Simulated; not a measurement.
# SiH₃ (doublet): correlated methods under varied settings at a displaced geometry (v1)

Aim: run SiH₃ (doublet) at one geometry under a spread of methods and options, and see what each costs and gives.

The runs use an electronic-structure code, Gaussian basis; the settings change from run to run.

17 further runs of the same task are left out: 2 for a known fault of the program, 6 that didn't finish, 9 set aside as unsound or not needed.

## (1) The geometry

The geometry is a PBE0/def2-TZVP stationary point (not a proven minimum) with its atoms shifted at random (size 0.040 Å).

4 atoms, charge 0, spin multiplicity 2.

Atoms are counted from 1 here; the program's logs count them from 0.

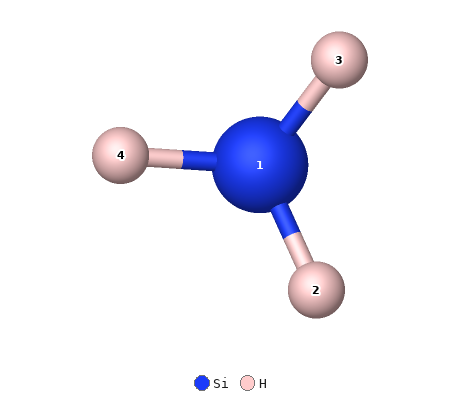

The geometry (silicon blue, hydrogen pink); atoms are numbered from 1 in the order of the file.

## (2) BCCD(T) on UHF/6-31G

in.yaml reads:

```yaml
crystal:
  periodic: [false, false, false]
  atoms:
    - {symbol: Si, position_ang: [0.000393, -0.000301, -0.040857]}
    - {symbol: H, position_ang: [1.414817, -0.001789, 0.400844]}
    - {symbol: H, position_ang: [-0.673625, 1.262946, 0.352142]}
    - {symbol: H, position_ang: [-0.752131, -1.252768, 0.385475]}
basis:
  gaussian: {orbitals: 6-31G}
magnetization: {spin_polarized: true, initial_magnetization: 1}
correlation: {method: bccd_t, electrons: outside_noble_gas}
output: {forces: true}
```

On the command line:

```bash
> dft run in.yaml --threads 1 --pin off --events-out ev --progress --plain --max-ram 2393MiB
```

The log of the run, shortened:

```text
Functional definition: HF
  name "HF"
  cite "Fock, Z. Phys. 61, 126 (1930) doi:10.1007/BF01340294"
  parent pbe
[...]
236 factors; integrals over basis functions are off by at most 1.9e-4 eV
[...]
mean field -7906.71487085 eV, -290.5664121400 hartree, gradient 2.0e-6 eV, S^2 0.755757; 0 other end points of the search recorded, 0 dependent functions left out
5 core orbitals not correlated: weight in the atoms' cores, before any rotation towards them, 1.000 or more for the frozen orbitals, at most 0.000 for the correlated occupied ones
reference -7906.71487085 eV, -290.5664121400 hartree; 4, 3 occupied and 10, 11 virtual orbitals, 236 factors
second order -1.33225027 eV of doubles, -0.00000000 eV of singles
cycle   1  -1.69240085 eV  change   -3.6e-1 eV  update   5.0e-2
[...]
cycle  10  -1.87629161 eV  change    2.9e-7 eV  update   1.3e-6
perturbative correction -0.02034141 eV, -0.0007475329 hartree
[...]
Total energy: -7908.61150387 eV, -290.6361121179 hartree
Atom 0 at     0.000393    -0.000301    -0.040857 Å, force    -0.293156    -0.465019    -0.345154 eV/Å
Atom 1 at     1.414817    -0.001789     0.400844 Å, force     0.581625    -0.063655     0.181047 eV/Å
Atom 2 at    -0.673625     1.262946     0.352142 Å, force    -0.323976     0.423867     0.154610 eV/Å
Atom 3 at    -0.752131    -1.252768     0.385475 Å, force     0.035507     0.104806     0.009498 eV/Å
Dipole moment:     0.000435     0.003705    -0.013540 e Å
```

Wall time 0.45 s (1 thread of Arm Neoverse V1, shared host).

From the report: ⟨S²⟩ of the determinant 0.756 (pure doublet: 0.75); correlation -1.8966 eV; largest double amplitude 0.04.

## (3) BCCD(T) on UHF/aug-cc-pVDZ

Edit in.yaml of step 2 so:

```diff
@@ -8,5 +8,5 @@
 basis:
-  gaussian: {orbitals: 6-31G}
+  gaussian: {orbitals: aug-cc-pVDZ}
 magnetization: {spin_polarized: true, initial_magnetization: 1}
-correlation: {method: bccd_t, electrons: outside_noble_gas}
-output: {forces: true}
+correlation: {method: bccd_t, electrons: valence}
+accuracy: high
```

Launched as before.

The log of the run, shortened:

```text
Functional definition: HF
  name "HF"
  cite "Fock, Z. Phys. 61, 126 (1930) doi:10.1007/BF01340294"
  parent pbe
[...]
1061 factors; integrals over basis functions are off by at most 3.5e-9 eV
[...]
mean field -7908.31180338 eV, -290.6250983281 hartree, gradient 1.4e-8 eV, S^2 0.755230; 0 other end points of the search recorded, 0 dependent functions left out
5 core orbitals not correlated: weight in the atoms' cores, before any rotation towards them, 1.000 or more for the frozen orbitals, at most 0.000 for the correlated occupied ones
reference -7908.31180338 eV, -290.6250983281 hartree; 4, 3 occupied and 45, 46 virtual orbitals, 1061 factors
second order -2.69146617 eV of doubles, -0.00000000 eV of singles
cycle   1  -3.24229899 eV  change   -5.5e-1 eV  update   5.5e-2
[...]
cycle  22  -3.44191085 eV  change   1.8e-10 eV  update  5.8e-10
perturbative correction -0.07474405 eV, -0.0027467931 hartree
Total energy: -7911.82845828 eV, -290.7543330118 hartree
```

Wall time 3.6 s (1 thread of Arm Neoverse V1, shared host); peak memory 0.31 GiB.

From the report: ⟨S²⟩ of the determinant 0.755 (pure doublet: 0.75); correlation -3.5167 eV; largest double amplitude 0.03.

## (4) CCSDT(Q)/B/6-31++G**

Edit in.yaml of step 3 so:

```diff
@@ -8,5 +8,6 @@
 basis:
-  gaussian: {orbitals: aug-cc-pVDZ}
+  gaussian: {orbitals: "6-31++G**"}
 magnetization: {spin_polarized: true, initial_magnetization: 1}
-correlation: {method: bccd_t, electrons: valence}
-accuracy: high
+hamiltonian: {xc: {name: PBE}}
+correlation: {method: ccsdt_q_b, electrons: outside_noble_gas, diis_vectors: 4}
+scf: {omitted_lower_state_checks: [cluster_reference]}
```

Launched as before.

The log of the run, shortened:

```text
Functional definition: PBE
  name "PBE"
  cite "Perdew, Burke & Ernzerhof, Phys. Rev. Lett. 77, 3865 (1996) doi:10.1103/PhysRevLett.77.3865"
  parent pbe
[...]
675 factors; integrals over basis functions are off by at most 1.4e-7 eV
[...]
mean field -7919.91177660 eV, -291.0513894810 hartree, gradient 3.2e-6 eV, S^2 0.752298; 0 other end points of the search recorded, 0 dependent functions left out
5 core orbitals not correlated: weight in the atoms' cores, before any rotation towards them, 1.000 or more for the frozen orbitals, at most 0.000 for the correlated occupied ones
reference -7907.59580455 eV, -290.5987858562 hartree; 4, 3 occupied and 32, 33 virtual orbitals, 675 factors
second order -2.54175129 eV of doubles, -0.16229801 eV of singles
cycle   1  -3.11216496 eV  change   -4.1e-1 eV  update   4.8e-2
[...]
cycle  13  -3.33383420 eV  change    1.5e-7 eV  update   7.7e-7
perturbative correction -0.00111725 eV, -0.0000410581 hartree
Total energy: -7910.93075599 eV, -290.7213430612 hartree
Checks for a lower state left out: cluster_reference
```

Wall time 8.5 s (1 thread of Arm Neoverse V1, shared host).

From the report: ⟨S²⟩ of the determinant 0.752 (pure doublet: 0.75); correlation -3.3350 eV; T1 0.020; largest double amplitude 0.04. The orbitals are Kohn-Sham ones, so correlation energy and T1 don't compare with those on Hartree-Fock orbitals.

## (5) CCSDT on UHF/cc-pVDZ

in.yaml reads:

```yaml
crystal:
  periodic: [false, false, false]
  atoms:
    - {symbol: Si, position_ang: [0.000393, -0.000301, -0.040857]}
    - {symbol: H, position_ang: [1.414817, -0.001789, 0.400844]}
    - {symbol: H, position_ang: [-0.673625, 1.262946, 0.352142]}
    - {symbol: H, position_ang: [-0.752131, -1.252768, 0.385475]}
basis:
  gaussian: {orbitals: cc-pVDZ}
magnetization: {spin_polarized: true, initial_magnetization: 1}
correlation: {method: ccsdt, electrons: all}
```

The command is unchanged.

The log of the run, shortened:

```text
Functional definition: HF
  name "HF"
  cite "Fock, Z. Phys. 61, 126 (1930) doi:10.1007/BF01340294"
  parent pbe
[...]
612 factors; integrals over basis functions are off by at most 1.7e-7 eV
[...]
mean field -7908.28922634 eV, -290.6242686370 hartree, gradient 1.4e-6 eV, S^2 0.754731; 0 other end points of the search recorded, 0 dependent functions left out
reference -7908.28922634 eV, -290.6242686370 hartree; 9, 8 occupied and 24, 25 virtual orbitals, 612 factors
second order -2.75255051 eV of doubles, -0.00000000 eV of singles
cycle   1  -3.27206239 eV  change   -5.2e-1 eV  update   5.6e-2
[...]
cycle  12  -3.55406594 eV  change    2.1e-7 eV  update   8.3e-7
Total energy: -7911.84329228 eV, -290.7548781514 hartree
```

Wall time 20 s (1 thread of Arm Neoverse V1, shared host); peak memory 0.36 GiB.

From the report: ⟨S²⟩ of the determinant 0.755 (pure doublet: 0.75); correlation -3.5541 eV; T1 0.008; largest double amplitude 0.04.

## (6) All runs side by side

```tsv
level	correlated	functions	energy (eV)	time
BCCD(T) on UHF/6-31G	outside noble gas	19	-7908.6115	0.45 s
BCCD(T) on UHF/aug-cc-pVDZ	valence	54	-7911.8285	3.6 s
CCSDT(Q)/B/6-31++G** (on PBE orbitals)	outside noble gas	41	-7910.9308	8.5 s
CCSDT on UHF/cc-pVDZ	all	33	-7911.8433	20 s
```

## (7) Summary of results

| quantity | value |
| --- | --- |
| runs | 4 |
| quickest | BCCD(T) on UHF/6-31G, 0.45 s |
| slowest | CCSDT on UHF/cc-pVDZ, 20 s |

**Reading.** Total energies in different bases, with other cores or another treatment of relativity can't be set against each other. CCSDT on UHF/cc-pVDZ took 45 times as long as BCCD(T) on UHF/6-31G; the jobs differ in more than the method.
